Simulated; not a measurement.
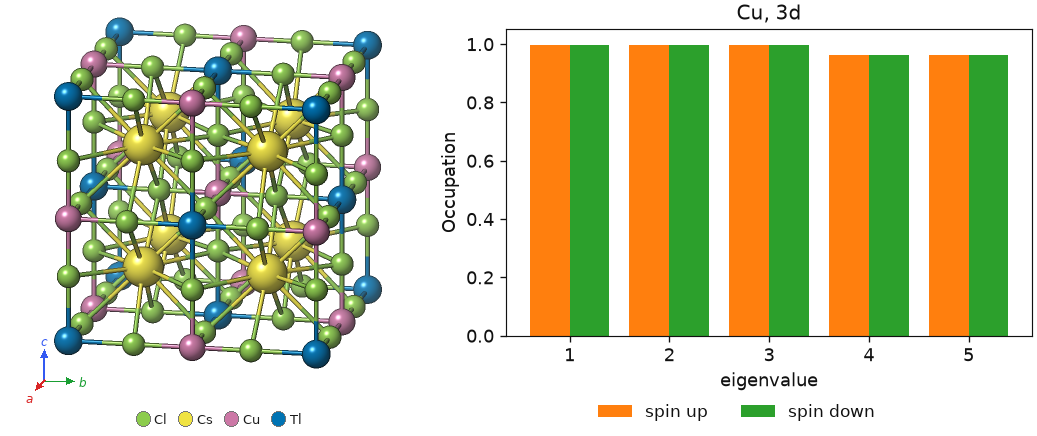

Eigenvalues of the local occupation matrix of the d shell (Löwdin-orthogonalised atomic projectors). The structure is drawn too.

System: Cs2TlCuCl6, space group Fm-3m, 10 atoms in the cell, Cs2TlCuCl6 type.

```yaml
crystal:
  lattice:
    - [0.00000, 5.24703, 5.24703]
    - [5.24703, 0.00000, 5.24703]
    - [5.24703, 5.24703, 0.00000]
  atoms:
    - { symbol: Cl, position: [0.73655, 0.26345, 0.26345] }
    - { symbol: Cl, position: [0.26345, 0.26345, 0.73655] }
    - { symbol: Cl, position: [0.26345, 0.73655, 0.73655] }
    - { symbol: Cl, position: [0.26345, 0.73655, 0.26345] }
    - { symbol: Cl, position: [0.73655, 0.26345, 0.73655] }
    - { symbol: Cl, position: [0.73655, 0.73655, 0.26345] }
    - { symbol: Cs, position: [0.75000, 0.75000, 0.75000] }
    - { symbol: Cs, position: [0.25000, 0.25000, 0.25000] }
    - { symbol: Cu, position: [0.50000, 0.50000, 0.50000] }
    - { symbol: Tl, position: [0.00000, 0.00000, 0.00000] }
```

Method: DFT LDA+U, scalar-relativistic, plane waves, PAW, Ueff = 7 eV on Cu d, spin-polarised, 3×3×3 k mesh, Gaussian smearing of 0.05 eV.

### What configuration do these occupations show?

Counting eigenvalues over 0.6 as filled, Cu has 10 filled d states (d¹⁰), 5 up and 5 down; the eigenvalues sum to 9.8.

Start of the run: natural orbitals of the symmetric run, filled by rank. Such runs often end in metastable states, so this need not be the lowest one. The atoms aren't at rest in this cell (largest force 0.4 eV/Å), so the relaxed material can differ. Some starting moments didn't survive the run. The shell occupations typed at the start changed during the run. Spin-orbit coupling is left out, which matters for Tl.

Run time: the run behind this (10 atoms in its input) needed 8.5 s of wall time on 8 threads of Arm Neoverse V1, with a peak memory of 0.96 GiB. Launch command: `dft run input.yaml --threads 8 --pin off --max-ram 12288MiB --backend cpu --events-out ev --progress --plain --runs-dir out`. The host was shared, so the time is rough. The program was a development build.
